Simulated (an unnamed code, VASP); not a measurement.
# TeO2: VASP beside the unnamed code, part 3 of 3

Aim: how closely do two programs agree when they are given the same cell, functional and k mesh?

VASP 6.6.1 and the unnamed code.

So far. Step 2 (VASP: band structure, PBE): The run ends at a pressure of 4.23 GPa, with forces up to 0.45 eV/Å. Step 7 (VASP: band structure, r2SCAN): The run ends at a pressure of -1.47 GPa, with forces up to 0.29 eV/Å.

### Step 11. VASP: band structure, r2SCAN, spin-orbit coupling

Level of this step: r2SCAN, spin-orbit coupling; plane waves and PAW (Te, O) (VASP).

The same cell, functional, mesh and smearing now go to VASP, with its own data sets and cutoff.

Input file INCAR:

```
SYSTEM = TeO2
PREC = Accurate
ENCUT = 460
EDIFF = 1E-06
NELM = 100
ISMEAR = 0
SIGMA = 0.03
LREAL = .FALSE.
ALGO = Normal
METAGGA = R2SCAN
LASPH = .TRUE.
LNONCOLLINEAR = .TRUE.
MAGMOM = 0 0 0 0 0 0 0 0 0 0 0 0 0 0 0 0 0 0 0 0 0 0 0 0 0 0 0 0 0 0 0 0 0 0 0 0
NBANDS = 96
GGA_COMPAT = .FALSE.
LSORBIT = .TRUE.
LORBIT = 11
LWAVE = .FALSE.
LCHARG = .FALSE.
KPAR = 8
NCORE = 2
```

Input file POSCAR:

```
TeO2
1.0
    4.8082000000      0.0000000000      0.0000000000
    0.0000000000      4.8082000000      0.0000000000
    0.0000000000      0.0000000000      7.6120000000
Te O
4 8
Direct
    0.5234175013      0.4765824987      0.7500000000
    0.9765824987      0.9765824987      0.5000000000
    0.4765824987      0.5234175013      0.2500000000
    0.0234175013      0.0234175013      0.0000000000
    0.2547656940      0.1401051468      0.8108979313
    0.3598948532      0.7547656940      0.0608979313
    0.7452343060      0.8598948532      0.3108979313
    0.6401051468      0.2452343060      0.5608979313
    0.7547656940      0.3598948532      0.9391020687
    0.8598948532      0.7452343060      0.6891020687
    0.2452343060      0.6401051468      0.4391020687
    0.1401051468      0.2547656940      0.1891020687
```

Input file KPOINTS:

```
Automatic mesh
0
Gamma
4 4 4
0 0 0
```

Input file KPOINTS_OPT:

```
Line mode
8
Line-mode
Reciprocal
  0.00000000   0.00000000   0.00000000 GAMMA
  0.00000000   0.50000000   0.00000000 X

  0.00000000   0.50000000   0.00000000 X
  0.50000000   0.50000000   0.00000000 M

  0.50000000   0.50000000   0.00000000 M
  0.00000000   0.00000000   0.00000000 GAMMA

  0.00000000   0.00000000   0.00000000 GAMMA
  0.00000000   0.00000000   0.50000000 Z

  0.00000000   0.00000000   0.50000000 Z
  0.00000000   0.50000000   0.50000000 R

  0.00000000   0.50000000   0.50000000 R
  0.50000000   0.50000000   0.50000000 A

  0.50000000   0.50000000   0.50000000 A
  0.00000000   0.00000000   0.50000000 Z

  0.00000000   0.50000000   0.00000000 X
  0.00000000   0.50000000   0.50000000 R

  0.50000000   0.50000000   0.00000000 M
  0.50000000   0.50000000   0.50000000 A
```

The projector-augmented-wave data sets are Te and O (PBE family, release 64).

Started as:

```sh
> mpirun -np 16 vasp_ncl
```

Numbers of over 12 decimals in the logs are rounded to 6 here.

The program printed:

```text
[banner, memory and clock lines left out]
running   16 mpi-ranks, on    1 nodes
[...]
[... a notice as in an earlier step ...]

 LDA part: xc-table for (None), standard interpolation
 POSCAR, INCAR and KPOINTS ok, starting setup
[...]
entering main loop
       N       E                     dE             d eps       ncg     rms          rms(c)
DAV:   1     0.335445943719E+03    0.33545E+03   -0.33759E+04  3456   0.127E+03
DAV:   2    -0.158358836598E+03   -0.49380E+03   -0.47155E+03  4304   0.292E+02
DAV:   3    -0.198688091327E+03   -0.40329E+02   -0.39629E+02  4016   0.869E+01
DAV:   4    -0.199424379852E+03   -0.73629E+00   -0.72819E+00  4128   0.120E+01
[...]
DAV:  14    -0.162878408375E+03   -0.19000E-04   -0.20097E-05  3576   0.257E-02    0.717E-02
DAV:  15    -0.162878406597E+03    0.17778E-05   -0.33699E-05  3832   0.347E-02    0.137E-02
DAV:  16    -0.162878406072E+03    0.52431E-06   -0.32907E-06  3272   0.814E-03
   1 F= -.16287841E+03 E0= -.16287841E+03  d E =-.700766E-20  mag=    -0.0000     0.0000     0.0000
 Start KPOINTS_OPT (optional k-point list driver)
k-point batch [1-18\72]
       N       E                     dE             ncg
DAV:   1     0.567336912927E+04   -0.15983E+05     3456
DAV:   2    -0.284131226682E+04   -0.85147E+04     4360
DAV:   3    -0.351197210715E+04   -0.67066E+03     4032
DAV:   4    -0.352494334898E+04   -0.12971E+02     4208
DAV:   5    -0.352522617781E+04   -0.28283E+00     3896
DAV:   6    -0.352523513358E+04   -0.89558E-02     4032
DAV:   7    -0.352523545736E+04   -0.32377E-03     3896
DAV:   8    -0.352523547208E+04   -0.14722E-04     3528
DAV:   9    -0.352523547274E+04   -0.66718E-06     2488
[...]
k-point batch [55-72\72]
       N       E                     dE             ncg
DAV:   1     0.573056976730E+04   -0.22265E+05     3456
DAV:   2    -0.282405149623E+04   -0.85546E+04     4400
DAV:   3    -0.350107175888E+04   -0.67702E+03     4024
DAV:   4    -0.351386565370E+04   -0.12794E+02     4176
DAV:   5    -0.351411463316E+04   -0.24898E+00     3848
DAV:   6    -0.351412197768E+04   -0.73445E-02     3944
DAV:   7    -0.351412226599E+04   -0.28831E-03     3848
DAV:   8    -0.351412227888E+04   -0.12888E-04     3376
DAV:   9    -0.351412227951E+04   -0.62961E-06     2376
```

From OUTCAR (step 11):

```text
  Total       -0.8884864     -0.8884864     -2.8269004      0.0000000      0.0000000     -0.0000000
  in kB       -8.0890501     -8.0890501    -25.7369611      0.0000000      0.0000000     -0.0000000
  external PRESSURE =     -13.9716871 kB  Pullay stress =       0.0000000 kB

 POSITION                                       TOTAL-FORCE (eV/Angst)
 -----------------------------------------------------------------------------------
      2.51670      2.29150      5.70900         0.199639     -0.199639     -0.000000
      4.69560      4.69560      3.80600        -0.199639     -0.199639     -0.000000
      2.29150      2.51670      1.90300        -0.199639      0.199639     -0.000000
      0.11260      0.11260      0.00000         0.199639      0.199639     -0.000000
      1.22496      0.67365      6.17256        -0.091385     -0.050024      0.265108
      1.73045      3.62906      0.46356         0.050024     -0.091385      0.265108
      3.58324      4.13455      2.36656         0.091385      0.050024      0.265108
      3.07775      1.17914      4.26956        -0.050024      0.091385      0.265108
      3.62906      1.73045      7.14844        -0.091385      0.050024     -0.265108
      4.13455      3.58324      5.24544         0.050024      0.091385     -0.265108
      1.17914      3.07775      3.34244         0.091385     -0.050024     -0.265108
      0.67365      1.22496      1.43944        -0.050024     -0.091385     -0.265108
 -----------------------------------------------------------------------------------
    total drift:                                0.000000     -0.000000     -0.000000

  FREE ENERGIE OF THE ION-ELECTRON SYSTEM (eV)
  ---------------------------------------------------
[...]
1        0.000   0.000  -0.000   0.000
    2       -0.000  -0.000   0.000  -0.000
    3       -0.000  -0.000   0.000  -0.000
    4        0.000   0.000  -0.000   0.000
    5        0.000  -0.000   0.000  -0.000
    6        0.000   0.000   0.000   0.000
    7       -0.000   0.000   0.000   0.000
    8       -0.000  -0.000   0.000  -0.000
    9        0.000  -0.000   0.000  -0.000
   10        0.000   0.000   0.000   0.000
   11       -0.000   0.000   0.000   0.000
   12       -0.000  -0.000   0.000  -0.000
--------------------------------------------------
tot          0.000  -0.000   0.000   0.000

 magnetization (y)
# of ion       s       p       d       tot
------------------------------------------
    1       -0.000  -0.000   0.000  -0.000
    2       -0.000  -0.000   0.000  -0.000
    3        0.000   0.000  -0.000   0.000
    4        0.000   0.000  -0.000   0.000
    5       -0.000  -0.000   0.000  -0.000
    6        0.000  -0.000   0.000  -0.000
    7        0.000   0.000   0.000   0.000
    8       -0.000   0.000   0.000   0.000
    9        0.000   0.000   0.000   0.000
   10       -0.000   0.000   0.000   0.000
   11       -0.000  -0.000   0.000  -0.000
   12        0.000  -0.000   0.000  -0.000
--------------------------------------------------
tot         -0.000  -0.000   0.000  -0.000

 magnetization (z)
# of ion       s       p       d       tot
------------------------------------------
    1        0.000   0.000  -0.000   0.000
    2       -0.000   0.000   0.000  -0.000
    3       -0.000   0.000   0.000   0.000
    4        0.000   0.000   0.000   0.000
    5        0.000   0.000   0.000   0.000
    6        0.000   0.000   0.000   0.000
    7        0.000   0.000   0.000   0.000
    8        0.000   0.000   0.000   0.000
    9       -0.000  -0.000   0.000  -0.000
   10       -0.000  -0.000   0.000  -0.000
   11       -0.000  -0.000   0.000  -0.000
   12       -0.000  -0.000   0.000  -0.000
--------------------------------------------------
tot          0.000  -0.000  -0.000  -0.000

[... 1 part as in an earlier step ...]

[... 2 further parts left out ...]
[key lines of the parts left out:]
E-fermi :   4.7734
```

The run ends at a pressure of -1.40 GPa, with forces up to 0.28 eV/Å.

### Step 12. Comparison

What differs besides the data sets and the points named for the pairs above, as far as they apply: spin-orbit coupling enters by fully relativistic files in the unnamed code and inside the spheres in VASP; the data sets hold 112 valence electrons in the unnamed code (fully relativistic PAW (standard-fr) files) and 72 in VASP. Total energies have different zeros and are not compared.

The two programs side by side:

```tsv
quantity	unnamed code	VASP	difference
pressure (GPa)	-0.35	-1.40	+1.05
gap over the path points (eV)	3.282	3.262	+0.020
```

Forces on 10 of the 12 atoms, picked by the larger force of the two programs (eV/Å; atoms numbered as in POSCAR):

```tsv
atom	unnamed code x, y, z	VASP x, y, z
Te1	0.215, -0.215, 0.000	0.200, -0.200, 0.000
Te2	-0.215, -0.215, 0.000	-0.200, -0.200, 0.000
Te3	-0.215, 0.215, 0.000	-0.200, 0.200, 0.000
Te4	0.215, 0.215, 0.000	0.200, 0.200, 0.000
O5	-0.094, -0.066, 0.247	-0.091, -0.050, 0.265
O6	0.066, -0.094, 0.247	0.050, -0.091, 0.265
O7	0.094, 0.066, 0.247	0.091, 0.050, 0.265
O8	-0.066, 0.094, 0.247	-0.050, 0.091, 0.265
O9	-0.094, 0.066, -0.247	-0.091, 0.050, -0.265
O10	0.066, 0.094, -0.247	0.050, 0.091, -0.265
```

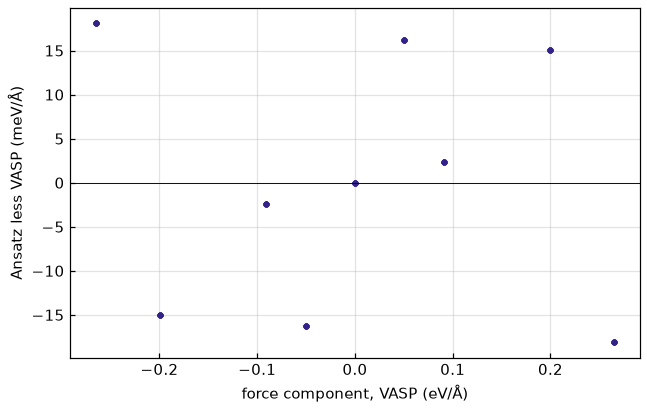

Difference of the force components against their size.

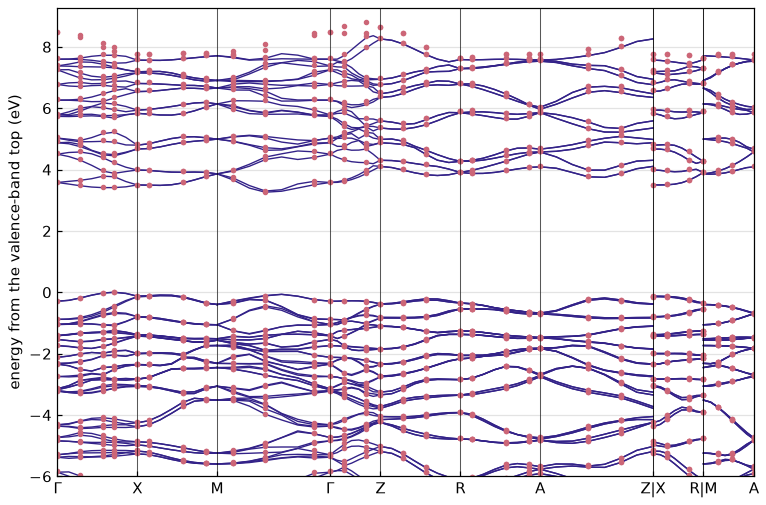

Bands from VASP (lines) and levels from the unnamed code (dots). Dots without a line are higher empty bands that the VASP plot leaves out.

Levels at points of the path, from each program's valence-band top (eV; 8 filled, then empty):

```tsv
k (reciprocal lattice)	unnamed code	VASP
0.000 0.000 0.000	-1.05 -1.05 -1.05 -1.05 -0.88 -0.88 -0.30 -0.30 3.59 3.59 4.54 4.54 4.92 4.92	-1.05 -1.05 -1.05 -1.05 -0.88 -0.88 -0.29 -0.29 3.58 3.58 4.50 4.50 4.87 4.87
0.000 0.143 0.000	-1.03 -1.02 -0.96 -0.95 -0.85 -0.82 -0.19 -0.19 3.49 3.67 4.33 4.61 4.79 4.85	-1.03 -1.03 -0.96 -0.95 -0.86 -0.82 -0.19 -0.18 3.47 3.65 4.30 4.57 4.75 4.82
0.000 0.286 0.000	-1.06 -1.05 -0.75 -0.72 -0.65 -0.59 -0.03 -0.02 3.42 3.80 3.97 4.41 4.52 4.55	-1.07 -1.06 -0.75 -0.72 -0.65 -0.60 -0.03 -0.02 3.41 3.79 3.95 4.38 4.48 4.51
0.000 0.357 0.000	-1.08 -1.06 -0.69 -0.66 -0.48 -0.43 0.00 0.00 3.42 3.78 3.90 4.24 4.49 4.53	-1.09 -1.06 -0.69 -0.66 -0.48 -0.43 0.00 0.00 3.41 3.76 3.88 4.21 4.45 4.49
0.000 0.500 0.000	-0.80 -0.80 -0.79 -0.79 -0.14 -0.14 -0.12 -0.12 3.51 3.51 4.01 4.01 4.71 4.71	-0.80 -0.80 -0.79 -0.79 -0.14 -0.14 -0.13 -0.13 3.50 3.50 3.99 3.99 4.67 4.67
0.071 0.500 0.000	-0.82 -0.82 -0.80 -0.80 -0.13 -0.13 -0.11 -0.11 3.50 3.50 4.00 4.00 4.72 4.72	-0.82 -0.82 -0.81 -0.81 -0.13 -0.13 -0.11 -0.11 3.49 3.49 3.97 3.97 4.68 4.68
0.286 0.500 0.000	-0.98 -0.98 -0.97 -0.97 -0.16 -0.16 -0.14 -0.14 3.58 3.58 3.94 3.94 4.91 4.91	-0.99 -0.99 -0.97 -0.97 -0.16 -0.16 -0.15 -0.15 3.56 3.56 3.91 3.91 4.88 4.88
0.429 0.500 0.000	-1.04 -1.04 -1.04 -1.04 -0.35 -0.35 -0.34 -0.34 3.79 3.79 3.93 3.93 4.97 4.97	-1.05 -1.05 -1.05 -1.05 -0.36 -0.36 -0.35 -0.35 3.77 3.77 3.91 3.91 4.95 4.95
0.429 0.429 0.000	-1.25 -1.24 -0.86 -0.85 -0.35 -0.34 -0.29 -0.28 3.68 3.74 3.97 4.00 4.94 4.94	-1.26 -1.25 -0.87 -0.86 -0.36 -0.35 -0.29 -0.28 3.66 3.72 3.95 3.97 4.92 4.92
0.286 0.286 0.000	-1.25 -1.23 -0.48 -0.44 -0.26 -0.25 -0.12 -0.10 3.28 3.32 4.36 4.44 4.65 4.74	-1.25 -1.24 -0.48 -0.44 -0.26 -0.26 -0.12 -0.11 3.26 3.30 4.33 4.41 4.63 4.71
```

The forces differ by 14 meV/Å r.m.s., which is 8.2 % of the r.m.s. force of 0.16 eV/Å (both taken over all components). Among the levels compared (up to four filled and three empty ones at each point), filled levels agree within 12 meV and empty ones within 49 meV. The unnamed code's pressure holds a Pulay correction of 0.07 GPa; VASP's holds none.

### Step 13. What moves the difference

The difference is large enough to ask for its cause, so further runs change the set-up of one program at a time, as the table lists.

```tsv
run	r.m.s. force difference (meV/Å)
as above	14
cores kept as stored, as VASP does	13
The unnamed code's larger PAW set (cutoff 900 eV)	16
norm-conserving potentials (cutoff 1250 eV)	18
```

Wall times of the further runs, in the table's order: the unnamed code 3.2 min, the unnamed code 8.4 min and the unnamed code 12 min, on 4 threads of Arm Neoverse V1, shared host.

### Step 14. Outcome

| Property | Result |
| --- | --- |
| r.m.s. force difference (band structure, PBE) | 40 meV/Å |
| difference in pressure (band structure, PBE) | 0.88 GPa |
| r.m.s. force difference (band structure, r2SCAN) | 13 meV/Å |
| difference in pressure (band structure, r2SCAN) | 1.0 GPa |
| r.m.s. force difference (band structure, r2SCAN, spin-orbit coupling) | 14 meV/Å |
| difference in pressure (band structure, r2SCAN, spin-orbit coupling) | 1.0 GPa |

What this shows: The r.m.s. force difference is 40 meV/Å (band structure, PBE), beyond the 12 meV/Å picked in this series as the mark of a large difference. For band structure, PBE: no further run halves the r.m.s. force difference; only the unnamed code's side was varied. Also far apart in the band structure, r2SCAN pair: the difference in pressure, 1.0 GPa. For band structure, r2SCAN: no further run halves the r.m.s. force difference; only the unnamed code's side was varied. Also far apart in the band structure, r2SCAN, spin-orbit coupling pair: the difference in pressure, 1.0 GPa. For band structure, r2SCAN, spin-orbit coupling: no further run halves the r.m.s. force difference; only the unnamed code's side was varied. 9 further runs on this material are not shown. How closely two codes agree says nothing of how well the functional describes the real material.

[Lines on the potential files, build, host, timing and source positions are cut from VASP's logs without a mark.]

[Logs are printed without paths, hosts, clocks, repeated set-up lines and the standing remarks that a program may print on its own settings, such as how far it seeks lower states.]

[Hosts, paths, dates, database ids (printed as entryN), source tags and the programs' standing remarks are cut or masked in the printed files.]
